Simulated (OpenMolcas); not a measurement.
# SiF2: geometry relaxation (part 1 of 4)

System: SiF2.
Method: B3LYP/6-31G*, RKS (OpenMolcas 26.06).

The geometry comes from this level: PBE0-D4/def2-TZVP.

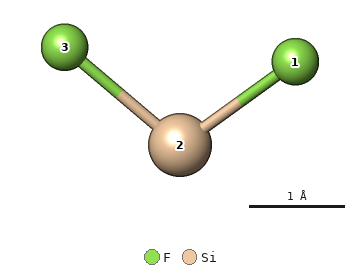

**Figure 1.** The input geometry (ball-and-stick view, seen at a tilt; atoms are numbered from 1 in the order of the input). Bond lengths as drawn: F–Si 1.60 Å.

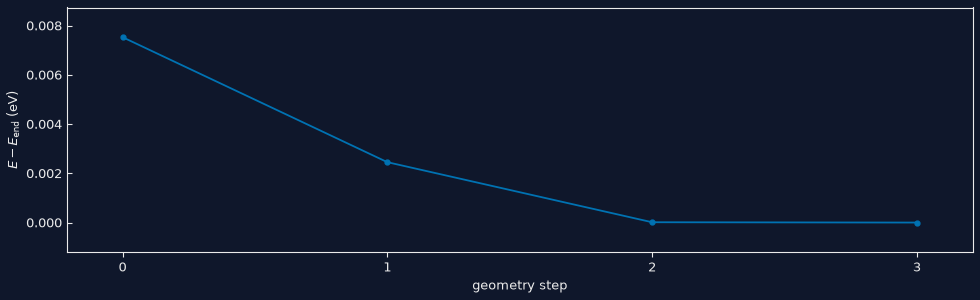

**Figure 2.** Progress of the relaxation, step by step (steps are counted from 0).

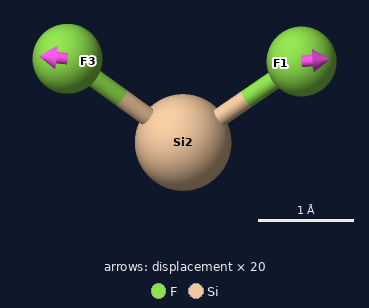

**Figure 3.** The starting structure with the displacements as pink arrows, magnified 20 times (ball-and-stick view, seen at a tilt). The two geometries are laid on each other by the best rigid fit. The largest moves after the best rigid fit, 0.015 Å, are those of F1 and F3. Largest moves by element: F 0.015 Å, Si 0.003 Å. Among the contacts that change: F1–Si2 1.602 → 1.616 Å. The energy falls by 0.008 eV in 3 geometry steps. Largest force component: 0.51 eV/Å at the start, 0.0067 eV/Å at the end. (Atoms are counted from 1 in the order of the input.)

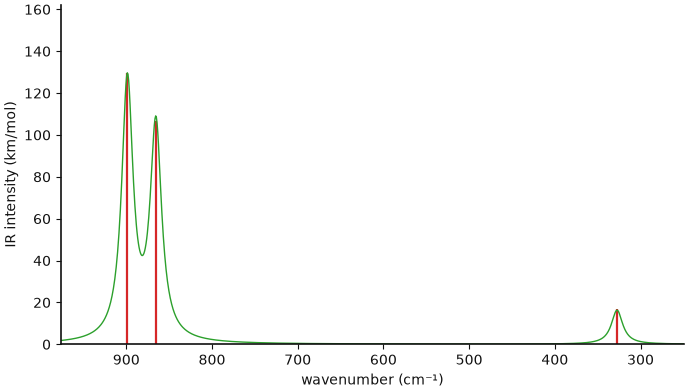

**Figure 4.** Harmonic infrared spectrum, unscaled: sticks (degenerate modes added up, dark ones marked on the axis) with a Lorentzian envelope of 16 cm⁻¹ full width, scaled to the tallest stick. 3 modes from 327 to 899 cm⁻¹, none imaginary. The strongest line is at 899 cm⁻¹ (130 km/mol). All modes, in cm⁻¹ (km/mol): 327 (17.0), 865 (107), 899 (130).

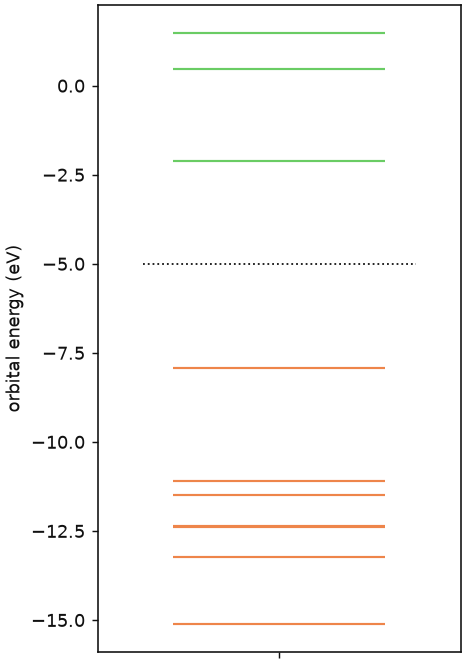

**Figure 5.** Orbital energies near the frontier; the dotted line parts filled from empty levels, and levels within 0.02 eV of each other stand side by side. Highest filled −7.93 eV, lowest empty −2.11 eV, 5.82 eV apart.

The input that produced these results follows, with the program's output.

**The input**
```
* F2Si Kohn-Sham DFT

&gateway
 baslib
 $CurrDir
 coord
 3
 angstrom
 F        0.166300       1.246800       0.229400
 Si      -0.594900      -0.046400      -0.330100
 F        0.428600      -1.200400       0.100700
 basis
 6-31Gs
 group
 NoSym
>>> EXPORT MOLCAS_MAXITER=50
>>> Do While

&seward

&scf
 ksdft
 B3LYP
 prorbitals
 0

&slapaf
>>> EndDo
>>> COPY $Project.Opt.xyz $CurrDir/final.xyz
>>> COPY $Project.slapaf.h5 $CurrDir/final.slapaf.h5

&mckinley
```

Launch command:
```bash
export MOLCAS_MEM=1860
pymolcas test.inp > test.log
```

**What the program printed**
```
--- Start Module: gateway ---

                                              &GATEWAY

                       available to each process: 1.9 GB of memory, 1 thread

 Basis Set     1 Label: F.6-31GS
 Basis set is read from library:.
 basistype.tbl is not found

 Basis Set     2 Label: SI.6-31GS
 Basis set is read from library:.
 basistype.tbl is not found

 Basis Set     3 Label: F.6-31GS
 Basis set is read from library:.
 basistype.tbl is not found

++    Symmetry information:
      ---------------------

                    Character Table for C1

                             E
                    a        1  x, y, xy, Rz, z, xz, Ry, yz, Rx, I
--

++    Basis set information:
      ----------------------

      Basis set label: F.6-31GS.........

      Electronic valence basis set:
      ------------------
      Associated Effective Charge   9.000000 au
      Associated Actual Charge      9.000000 au
      Nuclear Model: Point charge

      Shell  nPrim  nBasis  Cartesian Spherical Contaminant
         s      10       3        X
         p       4       2        X
         d       1       1        X

      Basis set label: SI.6-31GS.........

      Electronic valence basis set:
      ------------------
      Associated Effective Charge  14.000000 au
      Associated Actual Charge     14.000000 au
      Nuclear Model: Point charge

      Shell  nPrim  nBasis  Cartesian Spherical Contaminant
         s      16       4        X
         p      10       3        X
         d       1       1        X

      Basis set label: F.6-31GS.........

      Electronic valence basis set:
      ------------------
      Associated Effective Charge   9.000000 au
      Associated Actual Charge      9.000000 au
      Nuclear Model: Point charge

      Shell  nPrim  nBasis  Cartesian Spherical Contaminant
         s      10       3        X
         p       4       2        X
         d       1       1        X
--

++    Molecular structure info:
      -------------------------

                    ************************************************
                    **** Cartesian Coordinates / bohr, angstrom ****
                    ************************************************

     Center  Label                x              y              z                     x              y              z
        1      F1               0.314261       2.356111       0.433503              0.166300       1.246800       0.229400
        2      SI2             -1.124198      -0.087683      -0.623799             -0.594900      -0.046400      -0.330100
        3      F3               0.809937      -2.268427       0.190295              0.428600      -1.200400       0.100700

                    ***************************************
                    *    InterNuclear Distances / bohr    *
                    ***************************************

               1 F1            2 SI2           3 F3
    1 F1       0.000000
    2 SI2      3.026414        0.000000
    3 F3       4.657381        3.026429        0.000000

                    *******************************************
                    *    InterNuclear Distances / angstrom    *
                    *******************************************

               1 F1            2 SI2           3 F3
    1 F1       0.000000
    2 SI2      1.601509        0.000000
    3 F3       2.464580        1.601517        0.000000
--

            Nuclear Potential Energy            100.65841358 au

--- Stop Module: gateway /rc=_RC_ALL_IS_WELL_ ---

>>> EXPORT MOLCAS_MAXITER = 50

--- Start Module: seward ---

                                              &SEWARD

                       available to each process: 1.9 GB of memory, 1 thread

               SEWARD will generate:
                  Multipole Moment integrals up to order  2
                  Kinetic Energy integrals
                  Nuclear Attraction integrals (point charge)
                  One-Electron Hamiltonian integrals
                  Velocity integrals
                  Orbital angular momentum around ( -0.1530  -0.0119  -0.0849 )
                  Velocity quadrupole around ( -0.1530  -0.0119  -0.0849 )
                  Two-Electron Repulsion integrals

                   Integrals are discarded if absolute value <: 1.00E-14
                   Integral cutoff threshold is set to       <: 1.00E-16

            Nuclear Potential Energy            100.65841358 au

      Basis set specifications :
      Symmetry species         a
      Basis functions           49

--- Stop Module: seward /rc=_RC_ALL_IS_WELL_ ---
--- Module seward spent 2 seconds ---

--- Start Module: scf ---

                                                &SCF

                       available to each process: 1.9 GB of memory, 1 thread

 ###############################################################################
 ###     Minimized-density-differences option turned off!                    ###
 ###############################################################################
++    Input section:
      --------------

      Header of the integral files:

      Cartesian coordinates in angstrom:
      -----------------------------------------------------
      No.  Label        X            Y            Z
      -----------------------------------------------------
       1   F1         0.16630000   1.24680000   0.22940000
       2   SI2       -0.59490000  -0.04640000  -0.33010000
       3   F3         0.42860000  -1.20040000   0.10070000
      -----------------------------------------------------
      Nuclear repulsion energy =  100.65841358
--

++    Orbital specifications:
      -----------------------

      Symmetry species               1
                                     a
      Frozen orbitals                0
      Occupied orbitals             16
      Secondary orbitals            33
      Deleted orbitals               0
      Total number of orbitals      49
      Number of basis functions     49
--

      Molecular charge                           0.000

      Numerical integration parameters
      --------------------------------
      Radial quadrature type:                         MHL
      Size of radial grid:                            75
      Lebedev angular grid:                           29
      Angular grid pruned with the crowding factor:  3.00E+00
                                 and fading factor:  6.00E+00
      Screening threshold for integral computation:   1.00E-11
      Radial quadrature accuracy:                     1.00E-25
      Maximum batch size:                             128
      AO values are stored on disk
      The same grid will be used for all iterations.

      DFT functional specifications
      -----------------------------
      Using Libxc version: 6.2.2
      Please cite the following reference:
      S. Lehtola, C. Steigemann, M. J.T. Oliveira, and M. A.L. Marques.,  SoftwareX 7, 1–5 (2018) doi:10.1016/j.softx.2017.11.002

      * B3LYP

++    Optimization specifications:
      ----------------------------

      SCF Algorithm: Conventional
      D(i)-D(i-1) density differences are used
      Number of density matrices in core                 5
      Maximum number of NDDO SCF iterations            400
      Maximum number of HF SCF iterations              400
      Threshold for SCF energy change             1.00E-09
      Threshold for density matrix                1.00E-04
      Threshold for Fock matrix                   1.50E-04
      Threshold for linear dependence             1.00E-09
      Threshold at which DIIS is turned on        1.50E-01
      Maximum depth in the DIIS procedure                5
      Maximum depth in the BFGS Hessian update          30
      Threshold at which QNR/C2DIIS is turned on  7.50E-02
      Threshold for Norm(delta) (QNR/C2DIIS)      1.00E-03
      All orbitals punched on: SCFORB
--

      Input vectors read from INPORB
      Orbital file label: *Guess orbitals

++ Convergence information
                                   B3LYP      iterations: Energy and convergence statistics

Iter     Tot. B3LYP      One-elec.       Two-elec.     Energy      Max Dij or  Max Fij      DNorm      TNorm      AccCon     Time
         Energy          Energy          Energy        Change      Delta Norm                                                in Sec.
   1  -489.009625068  -915.818448368   326.150409719   0.00E+00    5.95E-01*   2.03E-01*    7.56E+00   1.87E+02   None         0.
   2  -488.886905314  -909.996335363   320.451016468   1.23E-01*   8.23E-02*   8.87E-02*    2.77E+00   1.86E+02   EDIIS        0.
   3  -489.250191839  -915.436047376   325.527441956  -3.63E-01*   3.08E-02*   1.89E-02*    9.17E-01   1.87E+02   c2DIIS       0.
   4  -489.257643172  -914.060611270   324.144554516  -7.45E-03*   2.01E-02*   8.03E-03*    2.42E-01   1.87E+02   QNRc2DIIS    0.
   5  -489.258017974  -914.607057430   324.690625875  -3.75E-04*   8.99E-03*   6.35E-03*    1.13E-01   1.87E+02   QNRc2DIIS    0.
   6  -489.258221703  -914.352129862   324.435494578  -2.04E-04*   3.40E-03*   1.95E-03*    3.80E-02   1.87E+02   QNRc2DIIS    0.
   7  -489.258264182  -914.376195062   324.459517299  -4.25E-05*   6.90E-05    3.99E-05     1.63E-02   1.87E+02   QNRc2DIIS    0.
   8  -489.258264195  -914.376429132   324.459751356  -1.29E-08*   1.40E-05    6.77E-06     4.91E-04   1.87E+02   QNRc2DIIS    0.
   9  -489.258264196  -914.376221264   324.459543487  -3.87E-10    2.24E-06    5.65E-07     1.26E-04   1.87E+02   QNRc2DIIS    0.

       Convergence after   9 Iterations
--

 *****************************************************************************************************************************
 *                                             SCF/KS-DFT Program, Final results                                             *
 *                                                       Final Results                                                       *
 *****************************************************************************************************************************

::    Total KS-DFT energy                            -489.2582641957
      One-electron energy                            -914.3762212643
      Two-electron energy                             324.4595434873
      Nuclear repulsion energy                        100.6584135812
      Kinetic energy (interpolated)                   486.9357462798
      Virial theorem                                    1.0047696599
      Total spin, S(S+1)                                0.0000000000
      Total spin, S                                     0.0000000000
      Max non-diagonal density matrix element           0.0000020249
      Max non-diagonal Fock matrix element              0.0000001970

      No orbitals printed

++    Molecular charges:
      ------------------

      Mulliken charges per centre
      ---------------------------

                F1      SI2     F3
      Total    9.3615 13.2770  9.3615

      N-E     -0.3615  0.7230 -0.3615

      Total electronic charge=   32.000000

      Total            charge=   -0.000000
--

++    Molecular properties:
      ---------------------

      Charge (e):
                      =   -0.0000
      Dipole Moment (debye):
      Origin of the operator (angstrom)=   -0.0810   -0.0063   -0.0449
                   X= -7.9039E-01               Y= -6.1633E-02               Z= -4.3858E-01           Total=  9.0602E-01
      Quadrupole Moment (debye*angstrom):
      Origin of the operator (angstrom)=   -0.0810   -0.0063   -0.0449
                  XX= -2.2210E+01              XY=  3.0319E-01              XZ= -1.5176E+00              YY= -2.4242E+01
                  YZ= -3.7584E-01              ZZ= -2.0241E+01
      In traceless form (debye*angstrom)
                  XX=  3.1154E-02              XY=  4.5479E-01              XZ= -2.2765E+00              YY= -3.0165E+00
                  YZ= -5.6375E-01              ZZ=  2.9853E+00
--

--- Stop Module: scf /rc=_RC_ALL_IS_WELL_ ---
--- Module scf spent 3 seconds ---

--- Start Module: slapaf ---

                                              &SLAPAF

                       available to each process: 1.9 GB of memory, 1 thread

--- Stop Module: slapaf /rc=_RC_INVOKED_OTHER_MODULE_ ---

--- Start Module: alaska ---

                                              &ALASKA

                       available to each process: 1.9 GB of memory, 1 thread

                     Threshold for contributions to the gradient: 1.000E-07

                    ********************************************
                    * Symmetry Adapted Cartesian Displacements *
                    ********************************************

           Irreducible representation : a
           Basis function(s) of irrep: x, y, xy, Rz, z, xz, Ry, yz, Rx, I

 Basis Label        Type   Center Phase
   1   F1           x         1     1
   2   F1           y         1     1
   3   F1           z         1     1
   4   SI2          x         2     1
   5   SI2          y         2     1
   6   SI2          z         2     1
   7   F3           x         3     1
   8   F3           y         3     1
   9   F3           z         3     1

                     No automatic utilization of translational and rotational invariance of the energy is employed.

 DFT contribution computed for a moving grid.

 Conventional ERI gradients!

 **************************************************
 *              Molecular gradients               *
 **************************************************

  Irreducible representation: a
 ------------------------------------------------------------------------------------------
                              X                       Y                       Z
 ------------------------------------------------------------------------------------------
  F1               -4.09983425287486E-03   -8.57400419354803E-03   -3.19227196605443E-03
  SI2               9.95077502582831E-03    7.80518107924122E-04    5.52200600799146E-03
  F3               -5.85094077296944E-03    7.79348608557839E-03   -2.32973404192505E-03
 ------------------------------------------------------------------------------------------

--- Stop Module: alaska /rc=_RC_ALL_IS_WELL_ ---
--- Module alaska spent 1 second ---

--- Start Module: slapaf ---

                                              &SLAPAF

                       available to each process: 1.9 GB of memory, 1 thread

++       Slapaf input parameters:
         ------------------------

 Maximum number of iterations:                50
 Convergence test a la Schlegel.
 Convergence criterion on gradient/para.<=: 3.0E-04
 Convergence criterion on step/parameter<=: 3.0E-04
 Convergence criterion on energy change <=: 0.0E+00
 Parameters for step-restricted optimization
 Maximum step length (initial seed):       3.00E-01

 -RFO activated with parameters:
   Maximum number of data points used in RFO:      5
 Line search is performed

 -Optimization for minimum.
  Optimization method: RS-RFO.

 -Initial Hessian guessed by Hessian Model Function (HMF).
  HMF augmented with weak interactions.

 -Hessian update method: Broyden-Fletcher-Goldfarb-Shanno
  Maximum number of points in Hessian update:  5
```

Time and hardware: the OpenMolcas run behind this (3 atoms in its input) took 73 s on one thread of AMD EPYC 7R43 (Zen 3). The host was shared, so the time is rough.
